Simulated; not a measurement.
# HClF (doublet): one geometry, many settings at distance Cl1–H2 along a hydrogen transfer = 1.804 Å

Aim: run HClF (doublet) at one geometry under a spread of methods and options, and see what each costs and gives.

Method: the settings change from run to run; program: unnamed code, Gaussian basis.

9 further runs of the same task are left out: 7 that didn't finish, 2 set aside as unsound or not needed.

## Step 1: The system

The geometry derives from fragments relaxed apart (PBE0/def2-TZVP) and kept rigid, so it is no stationary point. A hydrogen atom is moved between rigid fragments.

3 atoms, charge 0, spin multiplicity 2.

Atoms are counted from 1 here; the program's logs count them from 0.

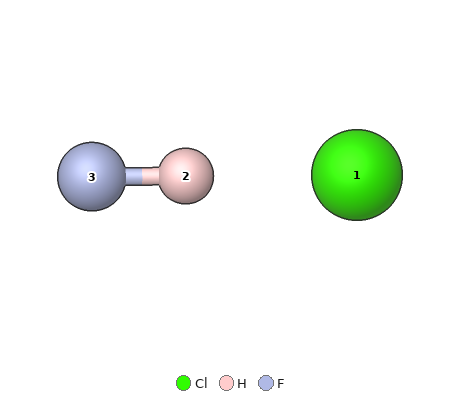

The structure; chlorine green, hydrogen pink, fluorine light blue; atoms are numbered from 1 in the order of the file.

## Step 2: CCSD on ROHF/6-31G*

in.yaml reads:

```yaml
crystal:
  periodic: [false, false, false]
  atoms:
    - {symbol: Cl, position_ang: [0.000000, 0.000000, -1.532000]}
    - {symbol: H, position_ang: [0.000000, 0.000000, 0.272000]}
    - {symbol: F, position_ang: [0.000000, 0.000000, 1.260000]}
basis:
  gaussian: {orbitals: "6-31G*"}
magnetization: {spin_polarized: false, initial_magnetization: 1}
correlation: {method: ccsd, electrons: outside_noble_gas}
scf: {lower_state_search: light}
output: {forces: true}
```

Launch:

```console
> dft run in.yaml --threads 1 --pin off --events-out ev --progress --plain --max-ram 2393MiB
```

What it wrote:

```text
Functional definition: HF
  name "HF"
  cite "Fock, Z. Phys. 61, 126 (1930) doi:10.1007/BF01340294"
  parent pbe
  exchange = exact_x
  correlation = 0
321 factors; integrals over basis functions are off by at most 5.7e-4 eV
mean field evaluation 1: about -15221.3692 eV, gradient 2.7e1 eV
mean field evaluation 2: about -15221.3719 eV, gradient 2.7e1 eV
mean field evaluation 4: about -15222.7889 eV, gradient 1.7e0 eV
mean field evaluation 8: about -15222.8031 eV, gradient 1.2e-1 eV
mean field evaluation 16: about -15222.4508 eV, gradient 1.6e1 eV
mean field evaluation 32: about -15222.4803 eV, gradient 3.4e-6 eV
mean field evaluation 64: about -15222.7747 eV, gradient 6.8e-1 eV
mean field evaluation 96: about -15222.4803 eV, gradient 8.7e-2 eV
mean field evaluation 128: about -15219.0261 eV, gradient 3.7e0 eV
mean field -15222.80318329 eV, -559.4276985994 hartree, gradient 1.9e-6 eV, S^2 0.750000; 9 other end points of the search recorded, 0 dependent functions left out
mean field evaluation 160: about -15222.6220 eV, gradient 4.4e0 eV
determinant -15222.80318329 eV, -559.4276985994 hartree, with singles and doubles -15231.35204978 eV, -559.7418636480 hartree
determinant -15222.48032235 eV, -559.4158336787 hartree, with singles and doubles -15231.11210291 eV, -559.7330457632 hartree
determinant -15222.80318329 eV, -559.4276985994 hartree, with singles and doubles -15231.35203295 eV, -559.7418630298 hartree
determinant -15222.48032235 eV, -559.4158336787 hartree, with singles and doubles -15231.11184779 eV, -559.7330363878 hartree
6 core orbitals not correlated: weight in the atoms' cores, before any rotation towards them, 1.000 or more for the frozen orbitals, at most 0.000 for the correlated occupied ones
reference -15222.80318329 eV, -559.4276985994 hartree; 8, 7 occupied and 22, 23 virtual orbitals, 321 factors
second order -7.94559378 eV of doubles, -0.07417713 eV of singles
cycle   1  -8.54884332 eV  change    6.3e-6 eV  update   2.7e-6
cycle   2  -8.54884132 eV  change    2.0e-6 eV  update   1.5e-6
cycle   3  -8.54883940 eV  change    1.9e-6 eV  update   8.9e-7
cycle   4  -8.54883985 eV  change   -4.5e-7 eV  update   1.3e-7
the calculation of the forces begins
mean field evaluation 192: about -15222.7975 eV, gradient 1.0e-1 eV
Total energy: -15231.35202315 eV, -559.7418626694 hartree
Atom 0 at     0.000000     0.000000    -1.532000 Å, force     0.000000    -0.000000    -1.550402 eV/Å
Atom 1 at     0.000000     0.000000     0.272000 Å, force     0.000000    -0.000000     3.264460 eV/Å
Atom 2 at     0.000000     0.000000     1.260000 Å, force    -0.000000     0.000000    -1.714057 eV/Å
Dipole moment:    -0.000000    -0.000000    -0.588712 e Å
```

Wall time 2.5 s (1 thread of Arm Neoverse V1, shared host).

From the report: correlation -8.5488 eV; T1 0.010; largest double amplitude 0.05.

## Step 3: CCSD(T) on UHF/STO-3G

in.yaml reads:

```yaml
crystal:
  periodic: [false, false, false]
  atoms:
    - {symbol: Cl, position_ang: [0.000000, 0.000000, -1.532000]}
    - {symbol: H, position_ang: [0.000000, 0.000000, 0.272000]}
    - {symbol: F, position_ang: [0.000000, 0.000000, 1.260000]}
basis:
  gaussian: {orbitals: STO-3G}
magnetization: {spin_polarized: true, initial_magnetization: 1}
correlation: {method: ccsd_t, electrons: all, diis_vectors: 12}
output: {forces: true}
```

The command is unchanged.

What it wrote:

```text
Functional definition: HF
  name "HF"
  cite "Fock, Z. Phys. 61, 126 (1930) doi:10.1007/BF01340294"
  parent pbe
  exchange = exact_x
  correlation = 0
170 factors; integrals over basis functions are off by at most 1.8e-5 eV
mean field evaluation 1: about -15049.2497 eV, gradient 1.2e1 eV
mean field evaluation 2: about -15049.2708 eV, gradient 1.2e1 eV
mean field evaluation 4: about -15050.6031 eV, gradient 6.6e-1 eV
mean field evaluation 8: about -15050.6090 eV, gradient 7.7e-6 eV
mean field evaluation 16: about -15044.6178 eV, gradient 2.1e1 eV
mean field evaluation 32: about -15050.4848 eV, gradient 6.3e-7 eV
mean field evaluation 64: about -15050.4454 eV, gradient 1.9e0 eV
mean field evaluation 96: about -15050.3815 eV, gradient 2.6e0 eV
mean field evaluation 128: about -15047.8875 eV, gradient 5.6e-4 eV
mean field evaluation 160: about -15048.3746 eV, gradient 7.5e-3 eV
mean field -15050.60901005 eV, -553.0996794500 hartree, gradient 2.9e-6 eV, S^2 0.765530; 10 other end points of the search recorded, 0 dependent functions left out
determinant -15050.60901005 eV, -553.0996794500 hartree, with singles and doubles -15051.46518874 eV, -553.1311434365 hartree
determinant -15050.48483811 eV, -553.0951162155 hartree, with singles and doubles -15051.22322229 eV, -553.1222513338 hartree
determinant -15048.37461808 eV, -553.0175670597 hartree, with singles and doubles -15048.85002421 eV, -553.0350379127 hartree
determinant -15047.88749656 eV, -552.9996656740 hartree, with singles and doubles -15048.86512227 eV, -553.0355927564 hartree
determinant -15050.60901005 eV, -553.0996794500 hartree, with singles and doubles -15051.46519815 eV, -553.1311437826 hartree
determinant -15050.48483811 eV, -553.0951162155 hartree, with singles and doubles -15051.22316614 eV, -553.1222492700 hartree
reference -15050.60901005 eV, -553.0996794500 hartree; 14, 13 occupied and 1, 2 virtual orbitals, 170 factors
second order -0.54547419 eV of doubles, -0.00000000 eV of singles
cycle   1  -0.85618997 eV  change   -1.9e-6 eV  update   9.5e-7
cycle   2  -0.85619179 eV  change   -1.8e-6 eV  update   5.3e-7
cycle   3  -0.85619234 eV  change   -5.5e-7 eV  update   1.8e-7
cycle   4  -0.85619236 eV  change   -2.2e-8 eV  update   7.9e-8
perturbative correction -0.00151285 eV, -0.0000555963 hartree
the calculation of the forces begins
Total energy: -15051.46671526 eV, -553.1311995353 hartree
Atom 0 at     0.000000     0.000000    -1.532000 Å, force    -0.000000     0.000000    -1.056875 eV/Å
Atom 1 at     0.000000     0.000000     0.272000 Å, force    -0.000000     0.000000    -0.263475 eV/Å
Atom 2 at     0.000000     0.000000     1.260000 Å, force     0.000000    -0.000000     1.320350 eV/Å
Dipole moment:     0.000000    -0.000000    -0.152378 e Å
```

Wall time 0.99 s (1 thread of Arm Neoverse V1, shared host).

From the report: ⟨S²⟩ of the determinant 0.766 (pure doublet: 0.75); correlation -0.8577 eV; T1 0.005; largest double amplitude 0.09.

## Step 4: CCSD on UHF/6-31++G**

Changes to in.yaml since step 3:

```diff
@@ -7,5 +7,5 @@
 basis:
-  gaussian: {orbitals: STO-3G}
+  gaussian: {orbitals: "6-31++G**"}
 magnetization: {spin_polarized: true, initial_magnetization: 1}
-correlation: {method: ccsd_t, electrons: all, diis_vectors: 12}
+correlation: {method: ccsd, electrons: outside_noble_gas}
 output: {forces: true}
```

Same command.

What it wrote:

```text
Functional definition: HF
  name "HF"
  cite "Fock, Z. Phys. 61, 126 (1930) doi:10.1007/BF01340294"
  parent pbe
  exchange = exact_x
  correlation = 0
402 factors; integrals over basis functions are off by at most 1.1e-3 eV
mean field evaluation 1: about -15221.8781 eV, gradient 2.0e1 eV
mean field evaluation 2: about -15221.8817 eV, gradient 2.0e1 eV
mean field evaluation 4: about -15223.5250 eV, gradient 1.5e0 eV
mean field evaluation 8: about -15223.5470 eV, gradient 2.0e-1 eV
mean field evaluation 16: about -15223.0288 eV, gradient 1.3e1 eV
mean field evaluation 32: about -15223.1556 eV, gradient 8.6e-1 eV
mean field evaluation 64: about -15223.4186 eV, gradient 6.3e-1 eV
mean field evaluation 96: about -15223.5476 eV, gradient 8.2e-3 eV
mean field evaluation 128: about -15222.7628 eV, gradient 1.1e1 eV
mean field -15223.54761427 eV, -559.4550559334 hartree, gradient 1.6e-6 eV, S^2 0.755746; 9 other end points of the search recorded, 0 dependent functions left out
determinant -15223.54761427 eV, -559.4550559334 hartree, with singles and doubles -15232.37377108 eV, -559.7794112135 hartree
determinant -15223.16024175 eV, -559.4408202557 hartree, with singles and doubles -15232.02540804 eV, -559.7666091079 hartree
determinant -15223.54761427 eV, -559.4550559334 hartree, with singles and doubles -15232.39080201 eV, -559.7800370885 hartree
determinant -15223.16024175 eV, -559.4408202557 hartree, with singles and doubles -15232.03944528 eV, -559.7671249670 hartree
6 core orbitals not correlated: weight in the atoms' cores, before any rotation towards them, 1.000 or more for the frozen orbitals, at most 0.000 for the correlated occupied ones
reference -15223.54761427 eV, -559.4550559334 hartree; 8, 7 occupied and 34, 35 virtual orbitals, 402 factors
second order -8.34303675 eV of doubles, -0.00000000 eV of singles
cycle   1  -8.84318729 eV  change    4.4e-7 eV  update   2.5e-6
cycle   2  -8.84318743 eV  change   -1.3e-7 eV  update   1.5e-6
cycle   3  -8.84318719 eV  change    2.3e-7 eV  update   8.6e-7
cycle   4  -8.84318701 eV  change    1.8e-7 eV  update   1.9e-7
the calculation of the forces begins
Total energy: -15232.39080129 eV, -559.7800370620 hartree
Atom 0 at     0.000000     0.000000    -1.532000 Å, force     0.000000    -0.000000    -1.183346 eV/Å
Atom 1 at     0.000000     0.000000     0.272000 Å, force     0.000000     0.000000     3.064217 eV/Å
Atom 2 at     0.000000     0.000000     1.260000 Å, force     0.000000    -0.000000    -1.880871 eV/Å
Dipole moment:    -0.000000     0.000000    -0.645307 e Å
```

Run time: 6 s. Hardware: 1 thread of Arm Neoverse V1, shared host.

From the report: ⟨S²⟩ of the determinant 0.756 (pure doublet: 0.75); correlation -8.8432 eV; T1 0.012; largest double amplitude 0.04.

## Step 5: NEVPT2(1,6)/cc-pVDZ

in.yaml reads:

```yaml
crystal:
  periodic: [false, false, false]
  atoms:
    - {symbol: Cl, position_ang: [0.000000, 0.000000, -1.532000]}
    - {symbol: H, position_ang: [0.000000, 0.000000, 0.272000]}
    - {symbol: F, position_ang: [0.000000, 0.000000, 1.260000]}
basis:
  gaussian: {orbitals: cc-pVDZ}
magnetization: {spin_polarized: false, initial_magnetization: 1}
correlation: {method: sc_nevpt2, electrons: valence, active_space: {window: {electrons: 1, orbitals: 6}, states: [{multiplicity: 2, weights: [0.5, 1, 1, 1]}], root: 0}}
```

Same command.

What it wrote:

```text
Functional definition: HF
  name "HF"
  cite "Fock, Z. Phys. 61, 126 (1930) doi:10.1007/BF01340294"
  parent pbe
  exchange = exact_x
  correlation = 0
623 factors; integrals over basis functions are off by at most 1.1e-7 eV
mean field evaluation 1: about -15222.4678 eV, gradient 2.7e1 eV
mean field evaluation 2: about -15222.4751 eV, gradient 2.7e1 eV
mean field evaluation 4: about -15223.9056 eV, gradient 1.7e0 eV
mean field evaluation 8: about -15223.9232 eV, gradient 1.2e-1 eV
mean field evaluation 16: about -15222.9334 eV, gradient 9.9e0 eV
mean field evaluation 32: about -15223.5814 eV, gradient 2.5e-6 eV
mean field evaluation 64: about -15223.8866 eV, gradient 7.0e-1 eV
mean field -15223.92325711 eV, -559.4688605530 hartree, gradient 3.5e-6 eV, S^2 0.750000; 9 other end points of the search recorded, 0 dependent functions left out
reference -15223.92325711 eV, -559.4688605530 hartree; 14, 13 occupied and 23, 24 virtual orbitals, 623 factors
state -15223.29947347 eV, -559.4459369269 hartree
state -15208.53520959 eV, -558.9033602372 hartree
state -15200.24882478 eV, -558.5988412121 hartree
state -15198.55014222 eV, -558.5364157792 hartree
state -15223.29947347 eV, -559.4459369269 hartree; corrected -15232.43195921 eV, -559.7815495878 hartree
state -15208.53520959 eV, -558.9033602372 hartree; corrected -15218.12923294 eV, -559.2559340921 hartree
state -15200.24882478 eV, -558.5988412121 hartree; corrected -15209.88453143 eV, -558.9529468999 hartree
state -15198.55014222 eV, -558.5364157792 hartree; corrected -15207.43480660 eV, -558.8629211732 hartree
WARN: 2 active orbitals are nearly empty or full. The corrections depend on them more than the energy does, and are more stable in an active space without them
Total energy: -15232.43195921 eV, -559.7815495878 hartree
```

Wall time 4.3 s (1 thread of Arm Neoverse V1, shared host).

From the report: 4 determinants; active occupations (of the averaged states) 0.29, 0.29, 0.29, 0.14, 0.00, 0.00. The report marks this result as in doubt.

## Step 6: CCSD(T) on UHF/cc-pVDZ

in.yaml reads:

```yaml
crystal:
  periodic: [false, false, false]
  atoms:
    - {symbol: Cl, position_ang: [0.000000, 0.000000, -1.532000]}
    - {symbol: H, position_ang: [0.000000, 0.000000, 0.272000]}
    - {symbol: F, position_ang: [0.000000, 0.000000, 1.260000]}
basis:
  gaussian: {orbitals: cc-pVDZ, fitting: {mean_field: def2-universal-jkfit}}
magnetization: {spin_polarized: true, initial_magnetization: 1}
correlation: {method: ccsd_t, electrons: outside_noble_gas}
output: {forces: true}
```

The command is unchanged.

What it wrote:

```text
Functional definition: HF
  name "HF"
  cite "Fock, Z. Phys. 61, 126 (1930) doi:10.1007/BF01340294"
  parent pbe
  exchange = exact_x
  correlation = 0
223 factors; integrals over basis functions are off by at most 1.9e-1 eV
mean field evaluation 1: about -15222.4920 eV, gradient 2.0e1 eV
mean field evaluation 2: about -15223.6663 eV, gradient 1.1e1 eV
mean field evaluation 4: about -15224.0318 eV, gradient 4.2e-1 eV
mean field evaluation 8: about -15222.4920 eV, gradient 2.0e1 eV
mean field evaluation 16: about -15224.0337 eV, gradient 1.8e-6 eV
mean field evaluation 32: about -15223.9187 eV, gradient 5.8e-1 eV
mean field evaluation 64: about -15224.0334 eV, gradient 1.6e-1 eV
mean field evaluation 96: about -15220.5005 eV, gradient 1.2e-1 eV
mean field -15224.03373650 eV, -559.4729205955 hartree, gradient 1.8e-6 eV, S^2 0.756153; 8 other end points of the search recorded, 0 dependent functions left out
determinant -15224.03373650 eV, -559.4729205955 hartree, with singles and doubles -15233.27195533 eV, -559.8124188759 hartree
determinant -15223.71056214 eV, -559.4610441571 hartree, with singles and doubles -15233.02801024 eV, -559.8034540591 hartree
determinant -15224.03373650 eV, -559.4729205955 hartree, with singles and doubles -15233.27219919 eV, -559.8124278373 hartree
determinant -15223.71056214 eV, -559.4610441571 hartree, with singles and doubles -15233.02801894 eV, -559.8034543789 hartree
6 core orbitals not correlated: weight in the atoms' cores, before any rotation towards them, 1.000 or more for the frozen orbitals, at most 0.000 for the correlated occupied ones
reference -15224.03373650 eV, -559.4729205955 hartree; 8, 7 occupied and 23, 24 virtual orbitals, 223 factors
second order -8.66489350 eV of doubles, -0.00000000 eV of singles
cycle   1  -9.23845653 eV  change    6.2e-6 eV  update   2.5e-6
cycle   2  -9.23845407 eV  change    2.5e-6 eV  update   1.4e-6
cycle   3  -9.23845223 eV  change    1.8e-6 eV  update   8.0e-7
cycle   4  -9.23845285 eV  change   -6.2e-7 eV  update   1.3e-7
perturbative correction -0.10408201 eV, -0.0038249433 hartree
the calculation of the forces begins
Total energy: -15233.37627135 eV, -559.8162524189 hartree
Atom 0 at     0.000000     0.000000    -1.532000 Å, force     0.000000     0.000000    -1.253229 eV/Å
Atom 1 at     0.000000     0.000000     0.272000 Å, force    -0.000000     0.000000     3.542231 eV/Å
Atom 2 at     0.000000     0.000000     1.260000 Å, force    -0.000000    -0.000000    -2.289002 eV/Å
Dipole moment:     0.000000     0.000000    -0.595021 e Å
```

Wall time 3.4 s (1 thread of Arm Neoverse V1, shared host).

From the report: ⟨S²⟩ of the determinant 0.756 (pure doublet: 0.75); correlation -9.3425 eV; T1 0.007; largest double amplitude 0.04.

## Step 7: CCSD(T) on UHF/cc-pVDZ

in.yaml reads:

```yaml
crystal:
  periodic: [false, false, false]
  atoms:
    - {symbol: Cl, position_ang: [0.000000, 0.000000, -1.532000]}
    - {symbol: H, position_ang: [0.000000, 0.000000, 0.272000]}
    - {symbol: F, position_ang: [0.000000, 0.000000, 1.260000]}
basis:
  gaussian: {orbitals: cc-pVDZ}
magnetization: {spin_polarized: true, initial_magnetization: 1}
correlation: {method: ccsd_t, electrons: all}
```

Same command.

What it wrote:

```text
Functional definition: HF
  name "HF"
  cite "Fock, Z. Phys. 61, 126 (1930) doi:10.1007/BF01340294"
  parent pbe
  exchange = exact_x
  correlation = 0
365 factors; integrals over basis functions are off by at most 1.8e-3 eV
mean field evaluation 1: about -15222.4869 eV, gradient 2.0e1 eV
mean field evaluation 2: about -15222.4960 eV, gradient 2.0e1 eV
mean field evaluation 4: about -15224.0104 eV, gradient 1.5e0 eV
mean field evaluation 8: about -15224.0351 eV, gradient 4.7e-4 eV
mean field evaluation 16: about -15223.9982 eV, gradient 1.5e0 eV
mean field evaluation 32: about -15223.7068 eV, gradient 8.8e-1 eV
mean field evaluation 64: about -15224.0337 eV, gradient 2.9e-1 eV
mean field evaluation 96: about -15223.6710 eV, gradient 2.1e0 eV
mean field evaluation 128: about -15223.7101 eV, gradient 4.1e-1 eV
mean field evaluation 160: about -15220.4870 eV, gradient 3.9e-1 eV
mean field evaluation 192: about -15223.7120 eV, gradient 5.4e-6 eV
mean field -15224.03512848 eV, -559.4729717502 hartree, gradient 8.5e-6 eV, S^2 0.756154; 8 other end points of the search recorded, 0 dependent functions left out
determinant -15224.03512848 eV, -559.4729717502 hartree, with singles and doubles -15233.46223854 eV, -559.8194116549 hartree
determinant -15223.71198654 eV, -559.4610965026 hartree, with singles and doubles -15233.21803403 eV, -559.8104373046 hartree
determinant -15224.03512848 eV, -559.4729717502 hartree, with singles and doubles -15233.46251428 eV, -559.8194217881 hartree
determinant -15223.71198654 eV, -559.4610965026 hartree, with singles and doubles -15233.21805935 eV, -559.8104382352 hartree
reference -15224.03512848 eV, -559.4729717502 hartree; 14, 13 occupied and 23, 24 virtual orbitals, 365 factors
second order -8.88134576 eV of doubles, -0.00000000 eV of singles
cycle   1  -9.42738010 eV  change    5.7e-6 eV  update   2.5e-6
perturbative correction -0.10866757 eV, -0.0039934595 hartree
Total energy: -15233.57117615 eV, -559.8234150382 hartree
```

Run time: 8 s. Hardware: 1 thread of Arm Neoverse V1, shared host.

From the report: ⟨S²⟩ of the determinant 0.756 (pure doublet: 0.75); correlation -9.5360 eV; T1 0.006; largest double amplitude 0.04.

(Part 1 of 2 ends here.)
